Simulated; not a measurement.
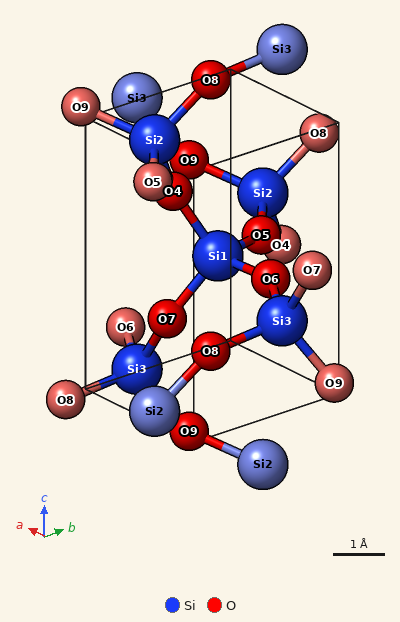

**Figure 1.** The input geometry (ball-and-stick view of the reduced cell, seen at an oblique angle; neighbours outside the cell are drawn fainter; atoms are numbered from 1 in the order of the input).

Single-point calculation, with input and output: SiO₂

- system: SiO₂ (9 atoms in the cell)
- method: DFT PBE, scalar-relativistic, plane waves, PAW, no spin polarisation

The structure was made by a generator, so it may or may not be a known phase. Figures and captions count atoms from 1; the log counts them from 0 in places.

**Input file**
```yaml
crystal:
  lattice:
    - [4.3498017375, -2.5119767859, 0.0094882443]
    - [4.3498017375, 2.5119767859, 0.0094882443]
    - [-0.0130367012, 0.0, 5.5110330614]
  atoms:
    - { symbol: Si, position: [0.5225959195, 0.4774040805, 0.5] }
    - { symbol: Si, position: [-0.0003733611, 0.5235649545, 0.8333404243] }
    - { symbol: Si, position: [0.4764350455, 1.0003733611, 0.1666595757] }
    - { symbol: O, position: [0.2546789286, 0.586003906, 0.7049563732] }
    - { symbol: O, position: [0.8400451073, 0.4151860512, 0.6283498604] }
    - { symbol: O, position: [0.5848139488, 0.1599548927, 0.3716501396] }
    - { symbol: O, position: [0.413996094, 0.7453210714, 0.2950436268] }
    - { symbol: O, position: [0.1591620911, 0.255350358, 0.0380373841] }
    - { symbol: O, position: [0.744649642, 0.8408379089, 0.9619626159] }
basis:
  ecutwfc: 420
kpoints:
  mp_grid: { grid: [6, 6, 4] }
hamiltonian:
  xc: pbe
scf:
  occupations: { method: gaussian, width: 0.02 }
output:
  forces: false
  stress: false
  eigenvalues: true
  eigenstates:
    kpoints:
      - [0.333333, -0.333333, 0.0]
      - [0.347178849, -0.319487151, -4.1497e-05]
      - [0.319487151, -0.347178849, 4.1497e-05]
      - [0.32533713, -0.32533713, 0.0]
      - [0.34132887, -0.34132887, 0.0]
      - [0.333363202, -0.333302798, 0.017542163]
      - [0.333302798, -0.333363202, -0.017542163]
      - [0.337469559, -0.317888572, -2.9343e-05]
      - [0.329196441, -0.348777428, 2.9343e-05]
      - [0.34314485, -0.32352115, 0.01237484]
      - [0.32352115, -0.34314485, -0.01237484]
      - [0.327700422, -0.32765771, 0.012404182]
      - [0.338965578, -0.33900829, -0.012404182]
      - [0.336727924, -0.32070524, 0.010104014]
      - [0.329938076, -0.34596076, -0.010104014]
      - [0.0, 0.0, 0.0]
      - [0.013845849, 0.013845849, -4.1497e-05]
      - [-0.013845849, -0.013845849, 4.1497e-05]
      - [-0.00799587, 0.00799587, 0.0]
      - [0.00799587, -0.00799587, 0.0]
      - [3.0202e-05, 3.0202e-05, 0.017542163]
      - [-3.0202e-05, -3.0202e-05, -0.017542163]
      - [0.004136559, 0.015444428, -2.9343e-05]
      - [-0.004136559, -0.015444428, 2.9343e-05]
      - [0.00981185, 0.00981185, 0.01237484]
      - [-0.00981185, -0.00981185, -0.01237484]
      - [-0.005632578, 0.00567529, 0.012404182]
      - [0.005632578, -0.00567529, -0.012404182]
      - [0.003394924, 0.01262776, 0.010104014]
      - [-0.003394924, -0.01262776, -0.010104014]
    e_range: [-7.179939, 7.179939]
checkpoint:
  read: start.run
  write: ck
  compress: false
  write_wavefunctions: false
  write_every: 100000
```

Hardware: 1 thread of Arm Neoverse V2, 24 GiB of memory available, shared host.

Launch command:
```bash
dft run input.yaml --threads 1 --pin off --max-ram 2560MiB --backend cpu --events-out ev --progress --plain --runs-dir out
```

**Output**
```
Warning: checkpoint.read: basis.xc_grid differs: saved 2, current 1 (points along each axis for each point of the dense box; where the key is left out runs that use forces, runs that use the stress, dielectric runs by a finite field, finite-displacement phonons, runs of phonons.displacement_patterns under a GGA or a meta-GGA, phonons by method: dfpt, dielectric runs by the response, runs on support functions, runs on PAW files under a meta-GGA or a hybrid on one, runs at kind: all_electron or under a hybrid on a GGA, runs under a text's formulas of a gradient, and runs on PAW files that evaluate rPW86 or Becke's exchange or LYP's correlation can take a finer level, which can go by the root key accuracy; a number is taken as typed: the saved number, typed, holds this deck to the state's level, where the deck is accepted there); the SCF iterates at this deck's level from the saved density; a trajectory continued from that state goes on on another energy surface; basis.xc_grid: 2, typed and accepted, keeps it on the saved one
Engine: dft, aarch64-unknown-linux-gnu
Pseudopotentials: kind: paw
Pseudopotential: Si, paw, valence charge 4, recommended cutoff 420 eV (normal), Si.paw
Pseudopotential: O, paw, valence charge 6, recommended cutoff 420 eV (normal), O.paw
Functional definition: PBE
  parameter kappa = 0.804
  parameter beta = 0.06672455060314922
  exchange = pbe_x(kappa = kappa, mu = beta*pi^2/3)
  correlation = pbe_c(beta = beta)
Crystal: 9 atoms, lattice volume = 120.434 Å³
Basis set: ecut = 420 eV, 2365 PW (Γ)
Bands: 33, of which v1, the nominal top of the filled ones, is band 24 counted from 1 (23 counted from 0)
Symmetry: 2 space group operations
Space group: C2 (ITA 5), of the structure as read, at distance tolerance 4.9e-5 Å
k-points: 47 of 144 (time reversal used)
Non-local potential: Si, projectors of the file, l = 0: 2, l = 1: 2, l = 2: 2
Non-local potential: O, projectors of the file, l = 0: 2, l = 1: 2, l = 2: 1
PAW form: soft (Blöchl's): semilocal exchange-correlation on the pseudo side does not see the compensation charge
PAW one-centre angular grid: Si, 110 points (default); XC on 64 Gauss nodes
PAW one-centre angular grid: O, 110 points (default); XC on 64 Gauss nodes
Initial density: read from a saved state, or passed on in memory by an earlier SCF of this step, an earlier step, the calling program or the single point that the run made first
Initial wavefunctions: pseudopotential atomic-orbital guess
Functional: x = pbe(κ = 0.804, μ = 0.2195149727645171), c = pbe(β = 0.06672455060314922)
iter 1 solved again at ethr=2.19e-7 eV; its pass at ethr=3.10e-3 eV (dr2=1.05e-4 eV) is discarded
SCF iter   1: F=—  HF=-5322.222744 eV  |F-HF|=—  |Δ(HF+E_count)|=         —  Δρ=3.11e-6  dr2=7.56e-9  ethr=2.19e-7  ⟨swp⟩=3.8  Hψ=12847  notcnv=0
eigensolver tolerance schedule: the retry pair's looser diagonalisation over-reported the residual by 13874.86 of it (diagonalisation noise at 45.69 of the residual, at the tolerance the schedule requests for it); recorded, not acted on — ethr = c·dr2/N_el stays at c = 1.0e-1
preconditioner: auto → Resta (q_TF=auto, 2.340 Å⁻¹)  ε∞=3.0  [insulator: Δε(μ)=5.680 eV  Ē_g=16.652 eV  σ=0.020 eV  W_gap=1.00  n_scr=22 (ndim 8)  ℏωp=23.4 eV  f_vac=0.149  D(μ)=0.00/eV (n_scr^D=0)  ε∞_Penn≈3.0]
SCF iter   2: F=—  HF=-5322.222743 eV  |F-HF|=—  |Δ(HF+E_count)|=   4.48e-7  Δρ=1.83e-6  dr2=3.56e-9  ethr=1.58e-11  ⟨swp⟩=7.3  Hψ=6391  notcnv=0
SCF iter   3: F=-5322.222743 eV  HF=-5322.222743 eV  |F-HF|=2.68e-9  |Δ(HF+E_count)|=   3.81e-9  Δρ=8.01e-7  dr2=9.10e-10  ethr=7.43e-12  ⟨swp⟩=1.0  Hψ=4067  notcnv=0
SCF 1 converged in 3 iterations: F = -5322.222743 eV  dr2 = 9.10e-10
  greatest PAW one-centre occupation: 0.861 electrons in one spin orbital (limit 2), on the O atom at site 6 (counted from 0), in its partial waves of l = 0
NSCF: frozen V_eff on 30 k-points
SCF converged after 3 iterations
Free energy (F): -5322.222743 eV
Harris-Foulkes:  -5322.222743 eV  (|F-HF|=2.68e-9)
Internal energy: -5322.222743 eV  (E = F + TS)
E sigma→0 (E₀):  -5322.222743 eV
Fermi energy:    4.819752 eV
--- Per-component energies (eV) ---
  E_band       = -229.489686
  E_kinetic    = 1204.098180
  E_local      = -3059.457330  (includes V_loc(G=0)·N_el)
  E_nonlocal   = 359.392921
  E_hartree    = 1102.818365
  E_xc         = -611.695616
  E_vxc        = -709.871105  (∫ρ·V_xc dr)
  E_paw        = -2493.290221  (= ΣΔE_a)
  E_vpaw       = -229.305325  (= ΣTr[D̂ρ^β])
  E_aug_tail   = 0.015616  (compensation charges beyond the density's cutoff)
  E_ewald      = -1824.104658
  E_smearing   = -0.000000  (= −TS)
  E_closure    = -0.000000  (closes the sum)
  Σ components = -5322.222743   (vs F -5322.222743, Δ=0.00e0)
--- Band table (eV; the first three rows and the last of 47) ---
  k-point 0: bands = ["-17.2444", "-15.8047", "-15.8045", "-15.2064", "-15.1719", "-15.1718", "-6.2690", "-6.2679", "-3.4258", "-3.3212", "-3.1735", "-3.1735", "-0.7918", "-0.7909", "-0.6817", "-0.4142", "0.4883", "0.4883", "0.4892", "1.0344", "1.0352", "1.4891", "1.6480", "1.6495", "7.6597", "11.0674", "11.0679", "11.3206", "11.3229", "12.4050", "13.2059", "13.9370", "14.6030"]
  k-point 1: bands = ["-17.1311", "-16.3345", "-15.3663", "-15.2026", "-15.1824", "-15.1635", "-7.0716", "-5.2164", "-3.5689", "-3.4819", "-3.4813", "-2.7766", "-0.8664", "-0.5926", "-0.5733", "-0.2447", "0.2168", "0.3829", "0.4706", "0.5158", "0.9893", "1.6117", "1.7135", "1.9108", "8.2370", "10.7969", "10.9523", "10.9891", "11.8841", "12.5719", "12.6531", "13.8582", "14.1195"]
  k-point 2: bands = ["-16.8095", "-16.8092", "-15.1934", "-15.1934", "-15.1912", "-15.1603", "-7.3756", "-4.2200", "-4.2198", "-3.5823", "-3.5813", "-2.5690", "-0.6423", "-0.6417", "-0.4901", "0.0224", "0.0236", "0.1489", "0.1491", "0.4300", "0.8509", "1.8555", "1.8557", "1.8574", "9.5546", "9.5547", "10.7691", "11.5631", "11.5632", "12.4157", "13.1895", "13.1911", "13.5605"]
  k-point 46: bands = ["-16.7403", "-16.3204", "-15.8660", "-15.2522", "-15.1991", "-15.1948", "-6.2531", "-5.2926", "-4.4166", "-3.2588", "-3.0311", "-2.8864", "-1.1057", "-1.0808", "-0.3758", "-0.0887", "-0.0349", "0.5080", "0.7396", "0.8330", "1.1378", "1.2223", "1.3831", "1.7729", "10.3650", "10.9320", "11.3903", "11.5605", "11.9398", "12.2386", "12.3740", "13.0494", "13.1282"]
```

**Results in brief**

| quantity | value |
| --- | --- |
| outcome | converged |
| space group (tolerance 0.01 Å) | P3₁21 (152) |
| electrons treated | 48 |
| free energy | −5322.2227 eV |
| Fermi energy | 4.820 eV |
| gap on the k-point mesh | 5.68 eV |
| wall time | 22 s |
| peak memory | 0.37 GiB |
